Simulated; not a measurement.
## Cl_F in ZnF2 (P4_2/mnm), charge −1

Aim: the structure, spin and electronic states of Cl_F in ZnF2 (P4_2/mnm) with charge −1. The model is a cell of 72 host atoms with 1 F taken out and 1 Cl put in.

Program: an electronic-structure code. Level of theory: plane-wave PAW DFT, PBEsol; relaxation and single points of a defect supercell at fixed charge in a uniform background. Results are calculated unless marked as measured.

## Step 1: The starting structure

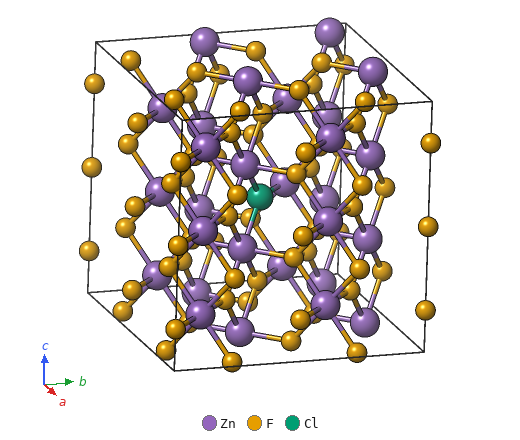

The cell as given, slightly off an axis (zinc purple, fluorine orange, chlorine teal). Bonds to atoms that aren't drawn are left out. Some periodic images of atoms are drawn too.

The cell holds 72 atoms: 24 Zn, 47 F and 1 Cl. Cell: a = 9.434 Å, b = 9.434 Å, c = 9.386 Å, α = 90.0°, β = 90.0°, γ = 90.0°. It derives from ZnF2 (space group P4_2/mnm). Nearest the centre at fractional (0.402, 0.598, 0.500): Cl28 at 0.00 Å, Zn25 at 2.03 Å, Zn68 at 2.04 Å, Zn62 at 2.04 Å, F48 at 2.62 Å, F15 at 2.88 Å, F29 at 2.88 Å, F35 at 2.88 Å. The cell carries charge −1.

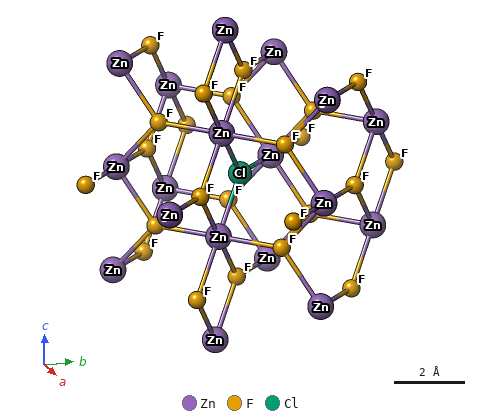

The atoms within 5 Å of the centre.

Known beforehand: the electronic dielectric constant, (2.57, 2.57, 2.68), and the static one, (8.79, 8.79, 6.75), from a response run on this crystal (DFPT, PBEsol) at that run's own cell.

The cell's shortest repeat is 9.4 Å.

The run is spin-polarised, with the moment locked to 1 μB.

## Step 2: Relaxing the atoms, PBEsol

Random displacements of about 0.05 Å break the site symmetry at the start, so that the relaxation can reach a distorted minimum if there is one. Forces are taken at one point at (¼, ¼, ¼). The cell holds 1 electron more than the neutral one, with a uniform background that keeps it neutral on the whole. The electron count is odd, so at least one spin is unpaired; this run locks the moment at 1 μB.

Input file qm1_M1.relax/input.yaml:

```yaml
crystal:
  lattice:
    - [9.43438626, 0.0, 0.0]
    - [0.0, 9.43438626, 0.0]
    - [0.0, 0.0, 9.38579051]
  atoms:
    - { symbol: Zn, position: [0.25, 0.25, 0.16666667] }
    - { symbol: Zn, position: [0.0, 0.0, 0.0] }
    - { symbol: F, position: [0.34808194, 0.34808194, 0.0] }
    - { symbol: F, position: [0.40191806, 0.09808194, 0.16666667] }
    - { symbol: F, position: [0.15191806, 0.15191806, 0.0] }
    - { symbol: F, position: [0.09808194, 0.40191806, 0.16666667] }
    - { symbol: Zn, position: [0.25, 0.25, 0.5] }
    - { symbol: Zn, position: [0.0, 0.0, 0.33333333] }
    - { symbol: F, position: [0.34808194, 0.34808194, 0.33333333] }
    - { symbol: F, position: [0.40191806, 0.09808194, 0.5] }
    - { symbol: F, position: [0.15191806, 0.15191806, 0.33333333] }
    - { symbol: F, position: [0.09808194, 0.40191806, 0.5] }
    - { symbol: Zn, position: [0.25, 0.25, 0.83333333] }
    - { symbol: Zn, position: [0.0, 0.0, 0.66666667] }
    - { symbol: F, position: [0.34808194, 0.34808194, 0.66666667] }
    - { symbol: F, position: [0.40191806, 0.09808194, 0.83333333] }
    - { symbol: F, position: [0.15191806, 0.15191806, 0.66666667] }
    - { symbol: F, position: [0.09808194, 0.40191806, 0.83333333] }
    - { symbol: Zn, position: [0.25, 0.75, 0.16666667] }
    - { symbol: Zn, position: [0.0, 0.5, 0.0] }
    - { symbol: F, position: [0.34808194, 0.84808194, 0.0] }
    - { symbol: F, position: [0.40191806, 0.59808194, 0.16666667] }
    - { symbol: F, position: [0.15191806, 0.65191806, 0.0] }
    - { symbol: F, position: [0.09808194, 0.90191806, 0.16666667] }
    - { symbol: Zn, position: [0.25, 0.75, 0.5] }
    - { symbol: Zn, position: [0.0, 0.5, 0.33333333] }
    - { symbol: F, position: [0.34808194, 0.84808194, 0.33333333] }
    - { symbol: Cl, position: [0.40191806, 0.59808194, 0.5] }
    - { symbol: F, position: [0.15191806, 0.65191806, 0.33333333] }
    - { symbol: F, position: [0.09808194, 0.90191806, 0.5] }
    - { symbol: Zn, position: [0.25, 0.75, 0.83333333] }
    - { symbol: Zn, position: [0.0, 0.5, 0.66666667] }
    - { symbol: F, position: [0.34808194, 0.84808194, 0.66666667] }
    - { symbol: F, position: [0.40191806, 0.59808194, 0.83333333] }
    - { symbol: F, position: [0.15191806, 0.65191806, 0.66666667] }
    - { symbol: F, position: [0.09808194, 0.90191806, 0.83333333] }
    - { symbol: Zn, position: [0.75, 0.25, 0.16666667] }
    - { symbol: Zn, position: [0.5, 0.0, 0.0] }
    - { symbol: F, position: [0.84808194, 0.34808194, 0.0] }
    - { symbol: F, position: [0.90191806, 0.09808194, 0.16666667] }
    - { symbol: F, position: [0.65191806, 0.15191806, 0.0] }
    - { symbol: F, position: [0.59808194, 0.40191806, 0.16666667] }
    - { symbol: Zn, position: [0.75, 0.25, 0.5] }
    - { symbol: Zn, position: [0.5, 0.0, 0.33333333] }
    - { symbol: F, position: [0.84808194, 0.34808194, 0.33333333] }
    - { symbol: F, position: [0.90191806, 0.09808194, 0.5] }
    - { symbol: F, position: [0.65191806, 0.15191806, 0.33333333] }
    - { symbol: F, position: [0.59808194, 0.40191806, 0.5] }
    - { symbol: Zn, position: [0.75, 0.25, 0.83333333] }
    - { symbol: Zn, position: [0.5, 0.0, 0.66666667] }
    - { symbol: F, position: [0.84808194, 0.34808194, 0.66666667] }
    - { symbol: F, position: [0.90191806, 0.09808194, 0.83333333] }
    - { symbol: F, position: [0.65191806, 0.15191806, 0.66666667] }
    - { symbol: F, position: [0.59808194, 0.40191806, 0.83333333] }
    - { symbol: Zn, position: [0.75, 0.75, 0.16666667] }
    - { symbol: Zn, position: [0.5, 0.5, 0.0] }
    - { symbol: F, position: [0.84808194, 0.84808194, 0.0] }
    - { symbol: F, position: [0.90191806, 0.59808194, 0.16666667] }
    - { symbol: F, position: [0.65191806, 0.65191806, 0.0] }
    - { symbol: F, position: [0.59808194, 0.90191806, 0.16666667] }
    - { symbol: Zn, position: [0.75, 0.75, 0.5] }
    - { symbol: Zn, position: [0.5, 0.5, 0.33333333] }
    - { symbol: F, position: [0.84808194, 0.84808194, 0.33333333] }
    - { symbol: F, position: [0.90191806, 0.59808194, 0.5] }
    - { symbol: F, position: [0.65191806, 0.65191806, 0.33333333] }
    - { symbol: F, position: [0.59808194, 0.90191806, 0.5] }
    - { symbol: Zn, position: [0.75, 0.75, 0.83333333] }
    - { symbol: Zn, position: [0.5, 0.5, 0.66666667] }
    - { symbol: F, position: [0.84808194, 0.84808194, 0.66666667] }
    - { symbol: F, position: [0.90191806, 0.59808194, 0.83333333] }
    - { symbol: F, position: [0.65191806, 0.65191806, 0.66666667] }
    - { symbol: F, position: [0.59808194, 0.90191806, 0.83333333] }
  host:
    repeats: [2, 2, 3]
    atoms:
      - { symbol: Zn, position: [0.5, 0.5, 0.5] }
      - { symbol: Zn, position: [0.0, 0.0, 0.0] }
      - { symbol: F, position: [0.69616388, 0.69616388, 0.0] }
      - { symbol: F, position: [0.80383612, 0.19616388, 0.5] }
      - { symbol: F, position: [0.30383612, 0.30383612, 0.0] }
      - { symbol: F, position: [0.19616388, 0.80383612, 0.5] }
total_charge: -1
basis:
  ecutwfc: 420
  xc_grid: 2
hamiltonian:
  xc: pbesol
kpoints:
  mp_grid: { grid: [1, 1, 1], shift: [0.25, 0.25, 0.25] }
magnetization:
  spin_polarized: true
  initial_magnetization: 1
  spin_locking: { lock_magnetization: hard }
scf:
  occupations: { method: fixed }
  max_iter: 100
output:
  forces: true
  charged_corrections:
    epsilon: [2.57, 2.57, 2.68]
    static_epsilon: [8.79, 8.79, 6.75]
    defect_position: [0.401918, 0.598082, 0.5]
relax:
  f_tol: 0.02
  max_steps: 80
  random_displacement: { amplitude: 0.05, seed: 8548 }
checkpoint:
  write: "../qm1_M1.relax.run"
  compress: false
  write_wavefunctions: true
  write_every: 100000
```

Started as:

```sh
> dft run input.yaml --threads 4 --pin off --max-ram 7536MiB --backend cpu --events-out ev --progress --plain --runs-dir out
```

Numbers of over 12 decimals in the logs are rounded to 6 here.

What it wrote:

```text
[... repeated set-up lines and file paths are left out, and long positions are rounded to six places ...]
Engine: dft, aarch64-unknown-linux-gnu
Pseudopotentials: kind: paw
Pseudopotential: Zn, paw, valence charge 12, recommended cutoff 420 eV (normal), Zn.paw
Pseudopotential: F, paw, valence charge 7, recommended cutoff 420 eV (normal), F.paw
Pseudopotential: Cl, paw, valence charge 7, recommended cutoff 420 eV (normal), Cl.paw
Functional definition: PBEsol
  exchange = pbesol_x
  correlation = pbesol_c
Crystal: 72 atoms, lattice volume = 835.407 Å³
Basis set: ecut = 420 eV, 16327 PW (Γ), exchange–correlation on 128×128×128 points (8 copies of the dense FFT grid, shifted against one another)
Bands: 385, of which v1, the nominal top of the filled ones, is band 313 counted from 1 (312 counted from 0)
Symmetry: 1 space group operations
k-points: 1
Non-local potential: Zn, projectors of the file, l = 0: 2, l = 1: 2, l = 2: 3, l = 3: 1
Non-local potential: F, projectors of the file, l = 0: 2, l = 1: 2, l = 2: 1
Non-local potential: Cl, projectors of the file, l = 0: 2, l = 1: 2, l = 2: 2
PAW form: soft (Blöchl's): semilocal exchange-correlation on the pseudo side does not see the compensation charge
PAW frozen core: Zn, regenerated for the run's functional, and the local potential with it (the file was generated under x = pbe(κ = 0.804, μ = 0.219515), c = pbe(β = 0.066725))
PAW frozen core: F, regenerated for the run's functional, and the local potential with it (the file was generated under x = pbe(κ = 0.804, μ = 0.219515), c = pbe(β = 0.066725))
PAW frozen core: Cl, regenerated for the run's functional, and the local potential with it (the file was generated under x = pbe(κ = 0.804, μ = 0.219515), c = pbe(β = 0.066725))
PAW one-centre angular grid: Zn, 590 points (default); XC on 64 Gauss nodes
PAW one-centre angular grid: F, 110 points (default); XC on 64 Gauss nodes
PAW one-centre angular grid: Cl, 110 points (default); XC on 64 Gauss nodes
Initial density: superposition of atomic densities (chi_scale 0.1, normalization cell, long waves kept (reshape's long-wave potential 0.44 eV rms))
Starting moments: Σ|m| = 1 μB on 72 of 72 sites
Initial wavefunctions: pseudopotential atomic-orbital guess
Functional: x = pbesol(κ = 0.804, μ = 0.123457), c = pbesol(β = 0.046)
SCF iter   1: F=—  HF=-117521.848904 eV  |F-HF|=—  |Δ(HF+E_count)|=         —  Δρ=9.54e-2 (↑9.39e-2 ↓9.54e-2)  dr2=1.95e2  dr2_m=1.44e-2  M=1.000 μB ∫|m|=1.016 μB  β_m=0.30  ethr=3.10e-3  ⟨swp⟩=5.0  Hψ=2552  notcnv=0  defer=132
preconditioner: auto → Resta (q_TF=auto, 2.599 Å⁻¹)  ε∞=4.3  [insulator: Δε(μ)=1.368 eV  Ē_g=17.594 eV  n_scr=250 (ndim 8)  ℏωp=32.1 eV  f_vac=0.066  ε∞_Penn≈4.3]
spin=Collinear: Resta preconditioning applied to the charge; magnetization (m = ρ↑ − ρ↓) channel mixes plain (no charge-response kernel on spin).
SCF iter   2: F=—  HF=-117466.018544 eV  |F-HF|=—  |Δ(HF+E_count)|=    5.58e1  Δρ=4.47e-2 (↑4.34e-2 ↓4.47e-2)  dr2=4.69e1  dr2_m=8.04e-3  M=1.000 μB ∫|m|=1.025 μB  β_m=0.40  ethr=3.10e-3  ⟨swp⟩=3.0  Hψ=1450  notcnv=0  defer=139
SCF iter   3: F=—  HF=-117448.423991 eV  |F-HF|=—  |Δ(HF+E_count)|=    1.76e1  Δρ=1.47e-2 (↑1.39e-2 ↓1.47e-2)  dr2=6.53e0  dr2_m=2.32e-3  M=1.000 μB ∫|m|=1.043 μB  β_m=0.58  ethr=3.10e-3  ⟨swp⟩=2.0  Hψ=1365  notcnv=0  defer=135
SCF iter   4: F=—  HF=-117444.665278 eV  |F-HF|=—  |Δ(HF+E_count)|=    3.76e0  Δρ=2.84e-3 (↑2.82e-3 ↓2.84e-3)  dr2=2.54e-1  dr2_m=1.73e-4  M=1.000 μB ∫|m|=1.064 μB  β_m=0.79  ethr=1.04e-3  ⟨swp⟩=2.5  Hψ=1273  notcnv=0  defer=140
SCF iter   5: F=—  HF=-117444.941399 eV  |F-HF|=—  |Δ(HF+E_count)|=   2.76e-1  Δρ=2.33e-3 (↑2.33e-3 ↓2.29e-3)  dr2=8.58e-2  dr2_m=6.01e-6  M=1.000 μB ∫|m|=1.072 μB  β_m=0.63  ethr=4.07e-5  ⟨swp⟩=2.5  Hψ=1290  notcnv=0  defer=141
SCF iter   6: F=—  HF=-117444.912839 eV  |F-HF|=—  |Δ(HF+E_count)|=   2.86e-2  Δρ=5.27e-4 (↑5.27e-4 ↓5.11e-4)  dr2=8.69e-3  dr2_m=2.58e-6  M=1.000 μB ∫|m|=1.071 μB  β_m=0.73  ethr=1.37e-5  ⟨swp⟩=2.0  Hψ=1291  notcnv=0  defer=141
SCF iter   7: F=—  HF=-117444.916668 eV  |F-HF|=—  |Δ(HF+E_count)|=   3.83e-3  Δρ=2.08e-4 (↑2.06e-4 ↓2.08e-4)  dr2=1.56e-3  dr2_m=1.74e-7  M=1.000 μB ∫|m|=1.072 μB  β_m=0.83  ethr=1.39e-6  ⟨swp⟩=2.0  Hψ=1168  notcnv=0  defer=141
SCF iter   8: F=—  HF=-117444.917865 eV  |F-HF|=—  |Δ(HF+E_count)|=   1.20e-3  Δρ=1.67e-4 (↑1.67e-4 ↓1.67e-4)  dr2=6.03e-4  dr2_m=3.15e-8  M=1.000 μB ∫|m|=1.072 μB  β_m=0.71  ethr=2.49e-7  ⟨swp⟩=2.0  Hψ=1259  notcnv=0  defer=141
SCF iter   9: F=—  HF=-117444.917758 eV  |F-HF|=—  |Δ(HF+E_count)|=   1.07e-4  Δρ=3.14e-5 (↑3.14e-5 ↓3.12e-5)  dr2=2.48e-5  dr2_m=2.87e-8  M=1.000 μB ∫|m|=1.072 μB  β_m=0.82  ethr=9.64e-8  ⟨swp⟩=2.0  Hψ=1166  notcnv=0  defer=141
SCF iter  10: F=—  HF=-117444.917790 eV  |F-HF|=—  |Δ(HF+E_count)|=   3.14e-5  Δρ=2.43e-5 (↑2.43e-5 ↓2.41e-5)  dr2=1.22e-5  dr2_m=2.66e-9  M=1.000 μB ∫|m|=1.072 μB  β_m=0.69  ethr=1.60e-9  ⟨swp⟩=3.0  Hψ=2028  notcnv=0
SCF iter  11: F=-117444.917789 eV  HF=-117444.917789 eV  |F-HF|=6.54e-7  |Δ(HF+E_count)|=   1.14e-6  Δρ=5.97e-6 (↑5.78e-6 ↓5.97e-6)  dr2=9.50e-7  dr2_m=9.01e-10  M=1.000 μB ∫|m|=1.072 μB  ethr=1.60e-9  ⟨swp⟩=3.0  Hψ=1934  notcnv=0
SCF 1 converged in 11 iterations: F = -117444.917789 eV  dr2 = 9.50e-7
  greatest PAW one-centre occupation: 0.995 electrons in one spin orbital (limit 2), on the Zn atom at site 6 (counted from 0), in its partial waves of l = 2
relax step   1: F+E_penalty+E_count = -117444.91778931 eV  Δ(F+E_penalty+E_count) = +0.000e0 eV  max|allowed force component| = 3.447e0 eV/Å  Δτ_max = 0.0000 Å  (11 SCF iters, dr2 threshold 1.00e-5 eV, accepted)
[... the SCF cycles and remarks between the steps are left out from here to the last step ...]
relax step   2: F+E_penalty+E_count = -117446.17626504 eV  Δ(F+E_penalty+E_count) = -1.258e0 eV  max|allowed force component| = 1.425e0 eV/Å  Δτ_max = 0.1450 Å  (6 SCF iters, dr2 threshold 1.00e-4 eV, accepted)
relax step   3: F+E_penalty+E_count = -117446.76015293 eV  Δ(F+E_penalty+E_count) = -5.839e-1 eV  max|allowed force component| = 1.969e-1 eV/Å  Δτ_max = 0.1455 Å  (6 SCF iters, dr2 threshold 1.00e-4 eV, accepted)
relax step   4: F+E_penalty+E_count = -117446.77688050 eV  Δ(F+E_penalty+E_count) = -1.673e-2 eV  max|allowed force component| = 3.357e-2 eV/Å  Δτ_max = 0.0256 Å  (6 SCF iters, dr2 threshold 2.42e-6 eV, accepted)
SCF iter   1: F=—  HF=-117446.776814 eV  |F-HF|=—  |Δ(HF+E_count)|=         —  Δρ=4.14e-4 (↑4.02e-4 ↓4.14e-4)  dr2=2.53e-3  dr2_m=1.32e-6  M=1.000 μB ∫|m|=1.072 μB  β_m=0.30  ethr=6.23e-6  ⟨swp⟩=4.0  Hψ=1628  notcnv=0  defer=140
SCF iter   2: F=—  HF=-117446.776144 eV  |F-HF|=—  |Δ(HF+E_count)|=   6.70e-4  Δρ=2.82e-4 (↑2.73e-4 ↓2.82e-4)  dr2=1.18e-3  dr2_m=6.42e-7  M=1.000 μB ∫|m|=1.072 μB  β_m=0.60  ethr=4.05e-7  ⟨swp⟩=1.0  Hψ=836  notcnv=0  defer=138
SCF iter   3: F=—  HF=-117446.775601 eV  |F-HF|=—  |Δ(HF+E_count)|=   5.44e-4  Δρ=1.69e-5 (↑1.69e-5 ↓1.67e-5)  dr2=5.20e-6  dr2_m=6.23e-9  M=1.000 μB ∫|m|=1.072 μB  β_m=0.75  ethr=1.88e-7  ⟨swp⟩=2.0  Hψ=1164  notcnv=0  defer=135
SCF iter   4: F=—  HF=-117446.777325 eV  |F-HF|=—  |Δ(HF+E_count)|=   1.72e-3  Δρ=1.45e-5 (↑1.45e-5 ↓1.45e-5)  dr2=3.95e-6  dr2_m=8.08e-10  M=1.000 μB ∫|m|=1.072 μB  β_m=0.67  ethr=8.32e-10  ⟨swp⟩=2.0  Hψ=1260  notcnv=0  defer=135
SCF iter   5: F=—  HF=-117446.777324 eV  |F-HF|=—  |Δ(HF+E_count)|=   1.28e-6  Δρ=2.60e-6 (↑2.58e-6 ↓2.60e-6)  dr2=2.86e-7  dr2_m=2.07e-10  M=1.000 μB ∫|m|=1.072 μB  β_m=0.68  ethr=6.32e-10  ⟨swp⟩=2.0  Hψ=1228  notcnv=0  defer=135
SCF iter   6: F=-117446.777324 eV  HF=-117446.777324 eV  |F-HF|=4.97e-8  |Δ(HF+E_count)|=   4.08e-8  Δρ=1.42e-6 (↑1.42e-6 ↓1.41e-6)  dr2=9.50e-8  dr2_m=4.33e-11  M=1.000 μB ∫|m|=1.072 μB  ethr=1.60e-11  ⟨swp⟩=4.0  Hψ=2102  notcnv=0
SCF 5 converged in 6 iterations: F = -117446.777324 eV  dr2 = 9.50e-8
relax step   5: F+E_penalty+E_count = -117446.77732402 eV  Δ(F+E_penalty+E_count) = -4.435e-4 eV  max|allowed force component| = 3.292e-3 eV/Å  Δτ_max = 0.0137 Å  (6 SCF iters, accepted)
NSCF: frozen V_eff on 1 k-points
the band table was solved once a step of the walk had ended and its energy, with any forces and stress, was formed, with the checks that follow a solve (2978 applications of the Hamiltonian). They found nothing against the state; [...]
SCF converged after 6 iterations
Stability checked in part: among states of this total moment the steps that led to this state did not find it unstable. No probe was made; neither looks for a lower state of another moment (fixed_total_moment; see scf.lower_state_search)
Magnetization: 1.0000 μB (313.0000 up, 312.0000 down)
Absolute magnetization: 1.0382 μB (∫|ρ↑−ρ↓|, with the PAW one-centre terms)
Spin contamination: 0.0001 ħ² per cell (⟨S²⟩ above its minimum at these occupations)
Per-site moments (μB) at R_I (Å): [(0.00684781, 0.832853), (0.00643777, 0.828488), (0.0041038, 0.833140), [... 69 left out ...]
Free energy (F): -117446.777324 eV
Harris-Foulkes:  -117446.777324 eV  (|F-HF|=4.97e-8)
Internal energy: -117446.777324 eV  (E = F + TS)
E sigma→0 (E₀):  -117446.777324 eV
Fermi energy:    7.858255 (↑ 7.858255, ↓ 3.918986) eV
--- Per-component energies (eV) ---
  E_band       = -1208.837888
  E_kinetic    = 13001.861631
  E_local      = -68949.618347  (includes V_loc(G=0)·N_el)
  E_nonlocal   = 18518.696769
  E_hartree    = 27639.395404
  E_xc         = -7009.609141
  E_vxc        = -6089.985474  (∫ρ·V_xc dr)
  E_paw        = -52945.690570  (= ΣΔE_a)
  E_vpaw       = -12968.668029  (= ΣTr[D̂ρ^β])
  E_aug_tail   = 0.086308  (compensation charges beyond the density's cutoff)
  E_ewald      = -47723.109132
  E_core_change = 21.209754  (= ΣΔE_core)
  E_smearing   = -0.000000  (= −TS)
  E_closure    = -0.000000  (closes the sum)
  E_deformation_potential = -12.113557  (in the stress; not in F)
  Σ components = -117446.777324   (vs F -117446.777324, Δ=0.00e0)
--- Forces (eV/Å), atoms counted from 1 ---
  atom   1  Zn     0.00047663     0.00103177    -0.00018531
  atom   2  Zn     0.00106882    -0.00114232     0.00016094
  [... 6 atoms left out ...]
  atom   9  F     -0.00066905    -0.00111974     0.00102901
  [... 5 atoms left out ...]
  atom  15  F      0.00023514    -0.00179681    -0.00007954
  [... 9 atoms left out ...]
  atom  25  Zn    -0.00086991     0.00068827     0.00089192
  [... 2 atoms left out ...]
  atom  28  Cl     0.00124877    -0.00329392     0.00188313
  atom  29  F      0.00119384     0.00049259    -0.00007148
  [... 5 atoms left out ...]
  atom  35  F      0.00018439     0.00122897    -0.00081996
  [... 12 atoms left out ...]
  atom  48  F      0.00011732     0.00041690     0.00008527
  [... 13 atoms left out ...]
  atom  62  Zn    -0.00020561    -0.00078061    -0.00010430
  [... 5 atoms left out ...]
  atom  68  Zn    -0.00137923     0.00034652    -0.00077121
  [... 2 atoms left out ...]
  atom  71  F      0.00035181     0.00063483     0.00018645
  [... 1 atom left out ...]
  max |Σ_I F_I| component: 1.71e-4 eV/Å
--- Charged-cell corrections in eV (Makov–Payne, q = -1.000 e, ε = [8.790, 8.790, 6.750]) ---
  F (periodic)     = -117446.777324  (uncorrected; the corrections below are reported, never added to it)
  E_corr1          = +0.267975  (monopole, q²α_M/2ε̄L, of the cell on which ε is isotropic)
  F Makov-Payne    = -117446.509349  (F + E_corr1; no measured alignment; for a localised charge, not one spread in a band: unchecked)
  no potential alignment in this run, which stands beside a crystal: run the host's input off dft write-host-input, and read the two finished runs by dft place-levels (neither reads a slab, a wire or a sheet, whose cell leaves a vacuum)
--- Band table (eV) ---
  k-point 0 ↑: bands = ["-18.0943", "-17.9565", "-17.8217", "-17.8024", [... 377 left out ...] "17.1787", "17.2058", "17.2791", "17.3563"]
  k-point 0 ↓: bands = ["-18.0854", "-17.9471", "-17.8125", "-17.7933", [... 377 left out ...] "17.2210", "17.2497", "17.3225", "17.3987"]
--- Relaxed structure (5 steps of the walk, 5 accepted, 0 SCFs on fresh bases) ---
  F+E_penalty+E_count = -117446.77732402 eV   max|allowed force component| = 3.292e-3 eV/Å
  atoms:
    - { symbol: Zn, position: [0.251129, 0.248536, 0.166392] }
    - { symbol: Zn, position: [0.002560, -0.001619, 0.000425] }
    [... 6 atoms left out ...]
    - { symbol: F, position: [0.356324, 0.339364, 0.330752] }
    [... 5 atoms left out ...]
    - { symbol: F, position: [0.356241, 0.339380, 0.670427] }
    [... 9 atoms left out ...]
    - { symbol: Zn, position: [0.229957, 0.770491, 0.500410] }
    [... 2 atoms left out ...]
    - { symbol: Cl, position: [0.398592, 0.605496, 0.500340] }
    - { symbol: F, position: [0.139476, 0.662891, 0.330553] }
    [... 5 atoms left out ...]
    - { symbol: F, position: [0.139411, 0.662957, 0.669900] }
    [... 12 atoms left out ...]
    - { symbol: F, position: [0.605394, 0.394604, 0.500427] }
    [... 13 atoms left out ...]
    - { symbol: Zn, position: [0.513469, 0.487459, 0.324392] }
    [... 5 atoms left out ...]
    - { symbol: Zn, position: [0.513383, 0.487453, 0.676400] }
    [... 2 atoms left out ...]
    - { symbol: F, position: [0.662728, 0.643733, 0.670237] }
    [... 1 atom left out ...]
```

It took 3.2 min on 4 threads of Arm Neoverse V1, shared host; peak memory 3.6 GiB.

(Continued in part 2 of 2.)

[Logs are printed without paths, hosts, clocks, repeated set-up lines and the standing remarks that a program may print on its own settings, such as how far it seeks lower states.]

[Hosts, paths, dates, database ids (printed as entryN), source tags and the programs' standing remarks are cut or masked in the printed files.]

[A defect's name tells the site on which it was built; relaxed atoms can leave that site.]

[For some hosts the program warned that the k-mesh of the response run may be too coarse for force constants and the static dielectric constant; such warnings are not shown here.]
